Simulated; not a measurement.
## Single-point calculation of C$_{2}$H$_{5}$NSi

C$_{2}$H$_{5}$NSi, computed with RKS wB97M-V/def2-TZVPP.

The geometry comes from this level: PBE0-D4/def2-TZVP.

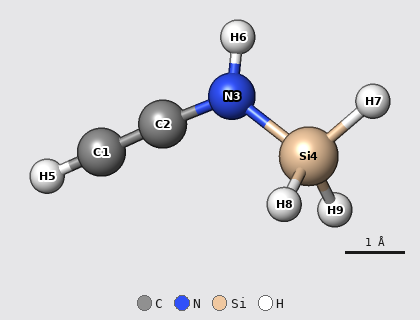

*The structure (ball-and-stick view, seen at a tilt; atoms are numbered from 1 in the order of the input).*

Bond lengths as drawn: C–C 1.20 Å, C–H 1.06 Å, C–N 1.34 Å, H–N 1.01 Å, H–Si 1.48 Å and N–Si 1.74 Å.

**Input file**
```yaml
crystal:
  periodic: [false, false, false]
  atoms:
    - {symbol: C, position_ang: [-0.666925, 1.439608, -1.752483]}
    - {symbol: C, position_ang: [-0.002872, 0.900400, -0.906801]}
    - {symbol: N, position_ang: [0.688098, 0.266558, 0.046407]}
    - {symbol: Si, position_ang: [0.020123, -1.009418, 1.024377]}
    - {symbol: H, position_ang: [-1.243608, 1.923380, -2.502457]}
    - {symbol: H, position_ang: [1.640735, 0.569273, 0.176779]}
    - {symbol: H, position_ang: [1.120054, -1.413390, 1.934277]}
    - {symbol: H, position_ang: [-1.148336, -0.523694, 1.799372]}
    - {symbol: H, position_ang: [-0.407271, -2.152716, 0.180527]}
basis:
  gaussian: {orbitals: def2-TZVPP}
hamiltonian: {xc: {name: wB97M-V}}
```

Launched with:
```bash
dft run in.yaml --threads 2 --pin off --events-out ev --progress --plain --max-ram 4352MiB
```

**What the program printed**
```
Functional definition: wB97M-V
  name "wB97M-V"
  cite "Mardirossian & Head-Gordon, J. Chem. Phys. 144, 214110 (2016) doi:10.1063/1.4952647"
  cite "Becke, J. Chem. Phys. 107, 8554 (1997) doi:10.1063/1.475007"
  cite "Vydrov & Van Voorhis, J. Chem. Phys. 133, 244103 (2010) doi:10.1063/1.3521275"
  # Of w^i u^j: cxij and so on, Table III.
  parameter omega = 0.3/bohr
  parameter cx = 0.15
  parameter cx01 = 1.007
  parameter cx10 = 0.259
  parameter css00 = 0.443
  parameter css04 = -1.437
  parameter css10 = -4.535
  parameter css20 = -3.390
  parameter css43 = 4.278
  parameter cos00 = 1.000
  parameter cos10 = 1.358
  parameter cos20 = 2.924
  parameter cos21 = -8.812
  parameter cos60 = -1.390
  parameter cos61 = 9.142
  parameter b = 6.0
  parameter c = 0.01
  gx(w, u) = 1 - cx + cx01*u + cx10*w
  gss(w, u) = css00 + css04*u^4 + css10*w + css20*w^2 + css43*w^4*u^3
  gos(w, u) = cos00 + cos10*w + (cos20 + cos21*u)*w^2 + (cos60 + cos61*u)*w^6
  exchange = spin_sum(e_x_unif_sr(omega)*gx(b97_w, b97_u_x)) + cx*exact_x_sr(omega) + exact_x_lr(omega)
  correlation = spin_sum(e_c_pw_mod_same_spin*gss(b97_w, b97_u_same))
      + integral(e_c_pw_mod_opposite_spin*gos(b97_w_opposite, b97_u_opposite)) + vv10(b, c)
1101 factors; their error is unknown
265 factors; integrals over basis functions are off by at most 1.1e-5 eV
mean field evaluation 1: about -11516.7860 eV, gradient 4.4e1 eV
mean field evaluation 2: about -11518.8366 eV, gradient 3.1e1 eV
mean field evaluation 4: about -11520.8041 eV, gradient 2.1e0 eV
mean field evaluation 8: about -11520.8220 eV, gradient 3.8e-2 eV
mean field evaluation 16: about -11520.8278 eV, gradient 3.8e-5 eV
mean field -11520.82781956 eV, -423.3826132712 hartree, gradient 3.8e-5 eV, S^2 0.000000; 0 other end points of the search recorded, 0 dependent functions left out
reference -11520.82787062 eV, -423.3826151476 hartree; 19, 19 occupied and 186, 186 virtual orbitals, 1101 factors
Total energy: -11520.82787062 eV, -423.3826151476 hartree
```

**Summary**

| quantity | value |
| --- | --- |
| outcome | converged |
| total energy | −11520.8279 eV |
| SCF solution under orbital rotations | stable |
| hardware | 2 threads of Arm Neoverse V1, 23 GiB of memory available, shared host |
| wall time | 9.5 s (CPU time 18 s) |
| peak memory | 0.42 GiB |
